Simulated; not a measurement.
# Phonon dispersion of LiH

LiH (space group Fm3̄m, No. 225), with a = 3.910 Å. The plot shows phonons computed with LDA in Quantum ESPRESSO and phonopy by finite displacements in a 4 × 4 × 4 supercell (a plane-wave cutoff of 612 eV and 8 × 8 × 8 k-points for the unit cell), at the computed lattice constants. Acoustic and optical branches have colours of their own. The density of states beside it is slightly smoothed.

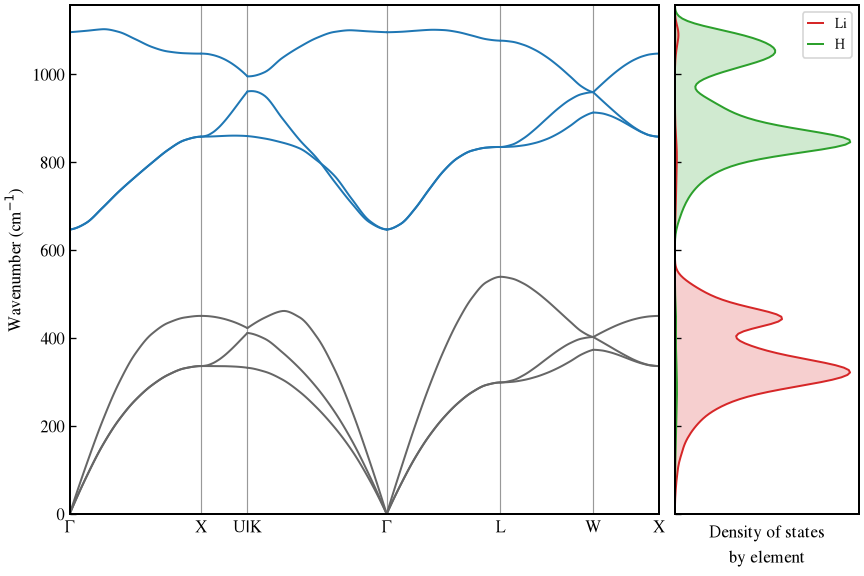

The primitive cell holds two atoms, which makes six branches: three acoustic ones and three optical ones. The top of the dispersion is 1103 cm⁻¹, reached between Γ and X, about 25 % of the way from Γ. A gap from 540 to 647 cm⁻¹ parts the acoustic from the optical branches. Li has most of the kinetic energy under the gap (nearly 100 %), H over it (nearly 100 %). Along Γ–X, for example, the two lowest branches coincide: they are the transverse acoustic pair, which reaches 336 cm⁻¹ at X. The LO–TO splitting is included. It puts the highest mode at Γ, approached from X, at 1096 cm⁻¹; without it all modes there would lie at 647 cm⁻¹ or below.

| point | frequencies (cm⁻¹) |
| --- | --- |
| Γ | 0.0 (3×), 647 (2×), 1096 |
| X | 336 (2×), 451, 858 (2×), 1047 |
| U | 333, 412, 423, 860, 961, 996 |
| K | 333, 412, 423, 860, 961, 995 |
| L | 299 (2×), 540, 835 (2×), 1077 |
| W | 374, 402 (2×), 913, 959 (2×) |

Wall times in the study that this comes from, which may hold more runs than are used here (LDA, LiH, cutoff 45 Ry), on shared hosts:

| program | run | atoms | k-mesh | supercell | hardware | runs | wall time |
| --- | --- | --- | --- | --- | --- | --- | --- |
| Quantum ESPRESSO's pw.x | SCF | 2 | 8×8×8 | – | 8 MPI ranks of Arm Neoverse V1 | 1 | 1.1 s |
| Quantum ESPRESSO's pw.x | cell relaxation | 2 | 10×10×10 | – | 8 MPI ranks of Arm Neoverse V1 | 1 | 2.8 s |
| Quantum ESPRESSO's pw.x | SCF | 2 | 12×12×12 | – | 8 MPI ranks of Arm Neoverse V1 | 1 | 1.2 s |
| Quantum ESPRESSO's ph.x | phonons by linear response | 2 | 12×12×12 | – | 8 MPI ranks of Arm Neoverse V1 | 1 | 6 s |
| Quantum ESPRESSO's pw.x | SCF | 128 in the unit cell | 2×2×2 | 4×4×4 | 4 MPI ranks of Arm Neoverse V1 | 2 | 13 to 15 min each |

Each time is that of one step. Some steps read the files of earlier runs, which need not all be listed here.

[This study's Quantum ESPRESSO runs used version 7.5.]
